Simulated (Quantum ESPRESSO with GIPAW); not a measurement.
# CH₉ClN₆: what parts the ¹⁵N shieldings of N(1) and N(2)

CH₉ClN₆, hexagonal, space group P6₃/m (No. 176). The magnetic shielding tensors come from a GIPAW calculation (PBEsol, Quantum ESPRESSO), after the atoms had been relaxed in the given cell. The method adds up four parts: the currents of the core electrons, of the valence electrons as smooth waves, and two corrections for what these waves miss close to the nucleus, one diamagnetic and one paramagnetic.

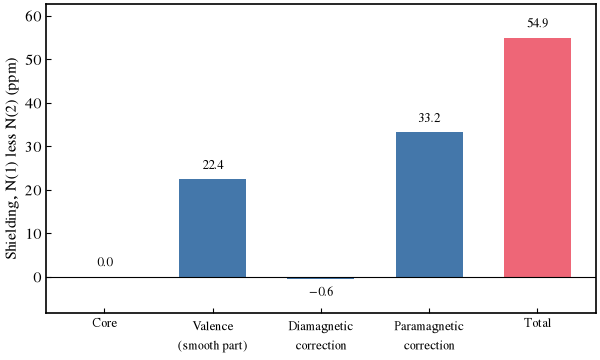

| site | neighbours | core | valence | diamagnetic corr. | paramagnetic corr. | shielding (ppm) |
| --- | --- | --- | --- | --- | --- | --- |
| N(2) | one N, one C and one H at 1.04 to 1.40 Å | 235.2 | 6.2 | 7.5 | −125.2 | 123.6 |
| N(1) | one N and two H at 1.03 to 1.40 Å | 235.2 | 28.5 | 6.9 | −92.1 | 178.6 |

N(1) is shielded by 54.9 ppm more than N(2). Most of this, 33.2 ppm, comes from the paramagnetic correction. The core, though it shields strongly, is taken from the free atom and drops out of the difference. Paramagnetic currents need empty states that the field can mix in, so they answer to bonding far more than diamagnetic ones do. Whether CH₉ClN₆ takes this structure at room conditions isn't tested here.

Wall times in the study that this comes from, which may hold more runs than are used here (PBEsol, H9CN6Cl, 34 atoms, k-mesh 3×3×3, cutoff 55 Ry), all on 4 MPI ranks of Arm Neoverse V1, shared host:

| program | run | wall time |
| --- | --- | --- |
| Quantum ESPRESSO | SCF | 87 s |
| Quantum ESPRESSO's gipaw.x | NMR shieldings | 14 min |

Each time is that of one step. Some steps read the files of earlier runs, which need not all be listed here.

[This study's Quantum ESPRESSO runs used a patched development version (8.0dev).]
